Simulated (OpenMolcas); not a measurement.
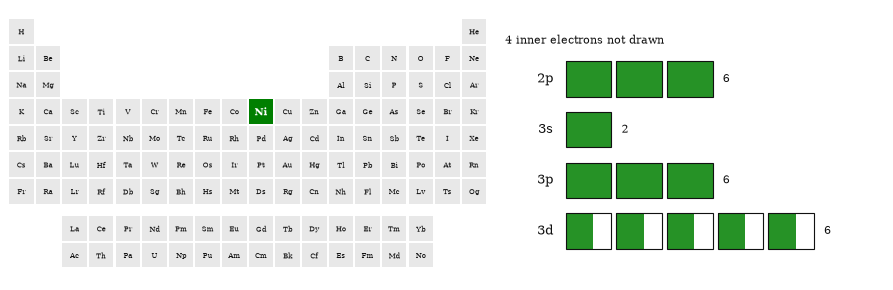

*Left, the place of nickel in the periodic table; right, the outer shells of the leading configuration of the lowest level: a box for each of the 2l + 1 orbitals, shaded by the share of the shell that is filled, with the electron count at the right.*

## Run report: Ni⁴⁺, multiconfigurational calculation

- system: Ni⁴⁺, among 6 point charges of −2 e at 2.01 Å, tetragonal octahedron (D4h), axial distortion 1.04, whose field is part of the energies.
- method: state-averaged SS-CASPT2, IPEA shift 0.25, imaginary shift 0.1 hartree, closed shells 3s 3p correlated, active space 6 electrons in the shell 3d, basis ANO-RCC-VTZP, DKH2 scalar Hamiltonian, spin-orbit coupling by RASSI with atomic mean-field integrals (OpenMolcas)

### Input
```
&GATEWAY
Coord
1

Ni 0.0 0.0 0.0
Basis=ANO-RCC-VTZP
Group=XYZ
NoMove
AngMom=0.0 0.0 0.0
AMFI
XField
3 Angstrom 0
2.010000 0.000000 0.000000 -2.000000
0.000000 2.010000 0.000000 -2.000000
0.000000 0.000000 2.090400 -2.000000
&SEWARD
&RASSCF
FileOrb=start.orb
Symmetry=1
Spin=5
nActEl=6 0 0
Inactive=3 6
Ras2=5 0
CIRoot=5 5 1
SDav=5
CIMx=300
Iter=120 100
PrWF=0.3
OrbListing=Nothing
MaxOrb=0
>>> COPY $Project.JobIph JOB001
&RASSCF
FileOrb=start.orb
Symmetry=1
Spin=3
nActEl=6 0 0
Inactive=3 6
Ras2=5 0
CIRoot=45 45 1
SDav=45
CIMx=300
Iter=120 100
PrWF=0.3
OrbListing=Nothing
MaxOrb=0
>>> COPY $Project.JobIph JOB002
&RASSCF
FileOrb=start.orb
Symmetry=1
Spin=1
nActEl=6 0 0
Inactive=3 6
Ras2=5 0
CIRoot=50 50 1
SDav=50
CIMx=300
Iter=120 100
PrWF=0.3
OrbListing=Nothing
MaxOrb=0
>>> COPY $Project.JobIph JOB003
&RASSI
NrOfJobIphs=3 5 45 50
1 2 3 4 5
1 2 3 4 5 6 7 8 9 10 11 12 13 14 15 16 17 18 19 20 21 22 23 24 25 26 27
28 29 30 31 32 33 34 35 36 37 38 39 40 41 42 43 44 45
1 2 3 4 5 6 7 8 9 10 11 12 13 14 15 16 17 18 19 20 21 22 23 24 25 26 27
28 29 30 31 32 33 34 35 36 37 38 39 40 41 42 43 44 45 46 47 48 49 50
IphNames
JOB001
JOB002
JOB003
EJob
SpinOrbit
DIPRint=1.0
SOCoupling=1000.0
Subsets=2
Property=9
'ANGMOM' 1 'ANGMOM' 2 'ANGMOM' 3 'MLTPL  1' 1 'MLTPL  1' 2 'MLTPL  1' 3
'AMFI' 1 'AMFI' 2 'AMFI' 3
SOProperty=3
'ANGMOM' 1 'ANGMOM' 2 'ANGMOM' 3
>>> COPY JOB001 $Project.JobIph
&CASPT2
Multistate=5 1 2 3 4 5
NoMult
Frozen=2 3
IPEA=0.25
Imaginary=0.1
MaxIter=60
WThr=0.0 0.3 0.05
PrWF=0.5
NoMix
>>> COPY JOB002 $Project.JobIph
&CASPT2
Multistate=45 1 2 3 4 5 6 7 8 9 10 11 12 13 14 15 16 17 18 19 20 21 22
23 24 25 26 27 28 29 30 31 32 33 34 35 36 37 38 39 40 41 42 43 44 45
NoMult
Frozen=2 3
IPEA=0.25
Imaginary=0.1
MaxIter=60
WThr=0.0 0.3 0.05
PrWF=0.5
NoMix
>>> COPY JOB003 $Project.JobIph
&CASPT2
Multistate=50 1 2 3 4 5 6 7 8 9 10 11 12 13 14 15 16 17 18 19 20 21 22
23 24 25 26 27 28 29 30 31 32 33 34 35 36 37 38 39 40 41 42 43 44 45 46
47 48 49 50
NoMult
Frozen=2 3
IPEA=0.25
Imaginary=0.1
MaxIter=60
WThr=0.0 0.3 0.05
PrWF=0.5
NoMix
```

The file start.orb holds starting orbitals from an earlier step. A driver script formed the levels outside the program, from RASSI's spin-orbit matrix and the CASPT2 energies (for multi-state variants, the effective Hamiltonian), averaged over the components of each term or state. The log and the time are those of the CASPT2 step.

Hardware: 1 thread of Arm Neoverse V1, 24 GiB of memory available, shared host.

Command:
```bash
OMP_NUM_THREADS=1 MOLCAS_MEM=1689 MOLCAS_PROJECT=a pymolcas a.inp > a.log  # once for each step of the input, in one work folder
```

### Log (extracts)
```
--- CASPT2 ---
Orbital specifications:
      -----------------------

      Symmetry species                           1   2
                                                ag  au
      Frozen orbitals                            2   3
      Inactive orbitals                          1   3
      Active orbitals                            5   0
      Secondary orbitals                        22  23
      Deleted orbitals                           0   0
      Number of basis functions                 30  29
Type of calculation                        SS-CASPT2
      Fock operator                              state-specific
      IPEA shift                                 0.25
      Real shift                                 0.00
      Imaginary shift                            0.10
      The input orbitals will be transformed to quasi-canonical
Reference energy:       -1527.5419552671
      E2 (Non-variational):      -0.4570261110
      Shift correction:          -0.0000456432
      E2 (Variational):          -0.4570717542
      Total energy:           -1527.9990270214
      Residual norm:              0.0000003971
      Reference weight:           0.96092
      Contributions to the CASPT2 correlation energy
      Active & Virtual Only:         -0.1241875439
      One Inactive Excited:          -0.2339053636
      Two Inactive Excited:          -0.0989332036
Reference energy:       -1527.5419552671
      E2 (Non-variational):      -0.4570004727
      Shift correction:          -0.0000456258
      E2 (Variational):          -0.4570460985
      Total energy:           -1527.9990013656
      Residual norm:              0.0000003968
      Reference weight:           0.96093
      Contributions to the CASPT2 correlation energy
      Active & Virtual Only:         -0.1241770532
      One Inactive Excited:          -0.2339013683
      Two Inactive Excited:          -0.0989220511
::    CASPT2 Root  1     Total energy:  -1527.99902702
::    CASPT2 Root  2     Total energy:  -1527.99900137
::    CASPT2 Root  3     Total energy:  -1527.99585012
::    CASPT2 Root  4     Total energy:  -1527.99232964
::    CASPT2 Root  5     Total energy:  -1527.98785237
--- CASPT2 ---
Orbital specifications:
      -----------------------

      Symmetry species                           1   2
                                                ag  au
      Frozen orbitals                            2   3
      Inactive orbitals                          1   3
      Active orbitals                            5   0
      Secondary orbitals                        22  23
      Deleted orbitals                           0   0
      Number of basis functions                 30  29
Type of calculation                        SS-CASPT2
      Fock operator                              state-specific
      IPEA shift                                 0.25
      Real shift                                 0.00
      Imaginary shift                            0.10
      The input orbitals will be transformed to quasi-canonical
Reference energy:       -1527.4104744743
      E2 (Non-variational):      -0.4640652836
      Shift correction:          -0.0000449399
      E2 (Variational):          -0.4641102235
      Total energy:           -1527.8745846978
      Residual norm:              0.0000001347
      Reference weight:           0.96052
      Contributions to the CASPT2 correlation energy
      Active & Virtual Only:         -0.1258504370
      One Inactive Excited:          -0.2449751845
      Two Inactive Excited:          -0.0932396622
Reference energy:       -1527.4104744743
      E2 (Non-variational):      -0.4640652840
      Shift correction:          -0.0000449399
      E2 (Variational):          -0.4641102240
      Total energy:           -1527.8745846983
      Residual norm:              0.0000001347
      Reference weight:           0.96052
      Contributions to the CASPT2 correlation energy
      Active & Virtual Only:         -0.1258504376
      One Inactive Excited:          -0.2449751846
      Two Inactive Excited:          -0.0932396619
::    CASPT2 Root  1     Total energy:  -1527.87458470
::    CASPT2 Root  2     Total energy:  -1527.87458470
::    CASPT2 Root  3     Total energy:  -1527.87350720
::    CASPT2 Root  4     Total energy:  -1527.87243434
::    CASPT2 Root  5     Total energy:  -1527.87243434
::    CASPT2 Root  6     Total energy:  -1527.87247142
::    CASPT2 Root  7     Total energy:  -1527.87021223
::    CASPT2 Root  8     Total energy:  -1527.87001323
::    CASPT2 Root  9     Total energy:  -1527.87001323
::    CASPT2 Root 10     Total energy:  -1527.86821460
::    CASPT2 Root 11     Total energy:  -1527.86775863
::    CASPT2 Root 12     Total energy:  -1527.87182858
::    CASPT2 Root 13     Total energy:  -1527.87182858
::    CASPT2 Root 14     Total energy:  -1527.87164851
::    CASPT2 Root 15     Total energy:  -1527.86068040
::    CASPT2 Root 16     Total energy:  -1527.86027448
::    CASPT2 Root 17     Total energy:  -1527.86027448
::    CASPT2 Root 18     Total energy:  -1527.85964936
::    CASPT2 Root 19     Total energy:  -1527.86018529
::    CASPT2 Root 20     Total energy:  -1527.86018530
::    CASPT2 Root 21     Total energy:  -1527.85863828
::    CASPT2 Root 22     Total energy:  -1527.84685975
::    CASPT2 Root 23     Total energy:  -1527.84659974
::    CASPT2 Root 24     Total energy:  -1527.84659974
::    CASPT2 Root 25     Total energy:  -1527.84224437
::    CASPT2 Root 26     Total energy:  -1527.84164389
::    CASPT2 Root 27     Total energy:  -1527.83932122
::    CASPT2 Root 28     Total energy:  -1527.83932122
::    CASPT2 Root 29     Total energy:  -1527.83971946
::    CASPT2 Root 30     Total energy:  -1527.83849060
--- CASPT2 ---
Orbital specifications:
      -----------------------

      Symmetry species                           1   2
                                                ag  au
      Frozen orbitals                            2   3
      Inactive orbitals                          1   3
      Active orbitals                            5   0
      Secondary orbitals                        22  23
      Deleted orbitals                           0   0
      Number of basis functions                 30  29
Type of calculation                        SS-CASPT2
      Fock operator                              state-specific
      IPEA shift                                 0.25
      Real shift                                 0.00
      Imaginary shift                            0.10
      The input orbitals will be transformed to quasi-canonical
Reference energy:       -1527.3481651088
      E2 (Non-variational):      -0.4612711957
      Shift correction:          -0.0000420238
      E2 (Variational):          -0.4613132195
      Total energy:           -1527.8094783283
      Residual norm:              0.0000000677
      Reference weight:           0.96157
      Contributions to the CASPT2 correlation energy
      Active & Virtual Only:         -0.1254574342
      One Inactive Excited:          -0.2432178097
      Two Inactive Excited:          -0.0925959518
Reference energy:       -1527.3453227051
      E2 (Non-variational):      -0.4646662796
      Shift correction:          -0.0000438830
      E2 (Variational):          -0.4647101625
      Total energy:           -1527.8100328676
      Residual norm:              0.0000000866
      Reference weight:           0.96083
      Contributions to the CASPT2 correlation energy
      Active & Virtual Only:         -0.1261685660
      One Inactive Excited:          -0.2474882721
      Two Inactive Excited:          -0.0910094415
::    CASPT2 Root  1     Total energy:  -1527.80947833
::    CASPT2 Root  2     Total energy:  -1527.81003287
::    CASPT2 Root  3     Total energy:  -1527.81003287
::    CASPT2 Root  4     Total energy:  -1527.80901385
::    CASPT2 Root  5     Total energy:  -1527.80895066
::    CASPT2 Root  6     Total energy:  -1527.80895066
::    CASPT2 Root  7     Total energy:  -1527.80781065
::    CASPT2 Root  8     Total energy:  -1527.80454540
::    CASPT2 Root  9     Total energy:  -1527.80428190
::    CASPT2 Root 10     Total energy:  -1527.80498574
::    CASPT2 Root 11     Total energy:  -1527.80285699
::    CASPT2 Root 12     Total energy:  -1527.80246582
::    CASPT2 Root 13     Total energy:  -1527.80246582
::    CASPT2 Root 14     Total energy:  -1527.80549631
::    CASPT2 Root 15     Total energy:  -1527.80261468
::    CASPT2 Root 16     Total energy:  -1527.80261468
::    CASPT2 Root 17     Total energy:  -1527.80364074
::    CASPT2 Root 18     Total energy:  -1527.80176980
::    CASPT2 Root 19     Total energy:  -1527.80145069
::    CASPT2 Root 20     Total energy:  -1527.79455118
::    CASPT2 Root 21     Total energy:  -1527.79424088
::    CASPT2 Root 22     Total energy:  -1527.79424088
::    CASPT2 Root 23     Total energy:  -1527.77691039
::    CASPT2 Root 24     Total energy:  -1527.77635865
::    CASPT2 Root 25     Total energy:  -1527.77417774
::    CASPT2 Root 26     Total energy:  -1527.77417773
::    CASPT2 Root 27     Total energy:  -1527.76786692
::    CASPT2 Root 28     Total energy:  -1527.76552457
::    CASPT2 Root 29     Total energy:  -1527.73111929
::    CASPT2 Root 30     Total energy:  -1527.73111929
```

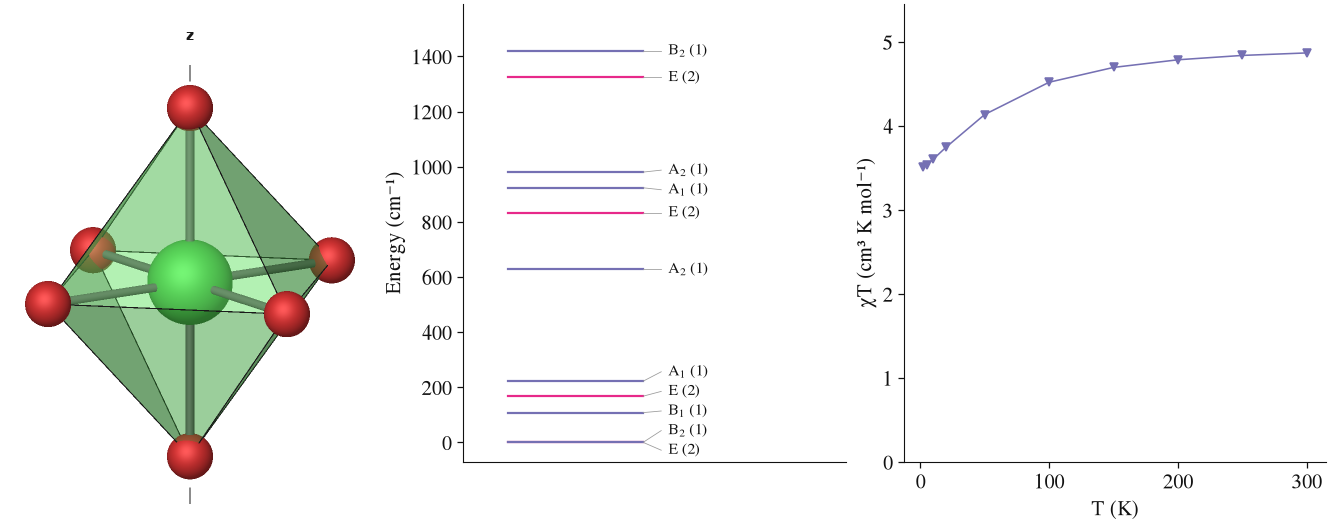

*Ni⁴⁺ (3d⁶) among 6 point charges of −2 e at 2.01 Å, arranged as: tetragonal octahedron (D4h), axial distortion 1.04, with its levels and susceptibility. Labels give the representation in O, Td, D4 or D3 as the site allows (double group for half-integer spin) where it could be assigned and, in brackets, the degeneracy; spin-free states, where drawn, share the zero of the spin-orbit levels. Powder susceptibility by Van Vleck's formula.*

The ground level is E, doubly degenerate, 100 % from states of spin multiplicity 5. Its principal g values are 0.00, 0.00 and 8.76, easy-axis. The next level lies at 0.22 cm⁻¹ (B₂). χT is 3.51 cm³ K mol⁻¹ at 2 K and 4.87 at 300 K, an effective moment of 6.24 μB.

### Summary

- outcome: converged
- energy of the lowest spin-free term: −1527.99901 hartree
- energy of the lowest spin-orbit level: −1528.00181 hartree
- CASPT2 correlation energy: −0.4571 hartree
- largest spread among components of a term: 5.6 cm⁻¹
- lowest reference weight: 0.950
- wall time: 12 s

### Remarks

Caveats: point charges lack covalency, field too small at true ligand charges; small active space favours high spin, ground spin may be wrong.
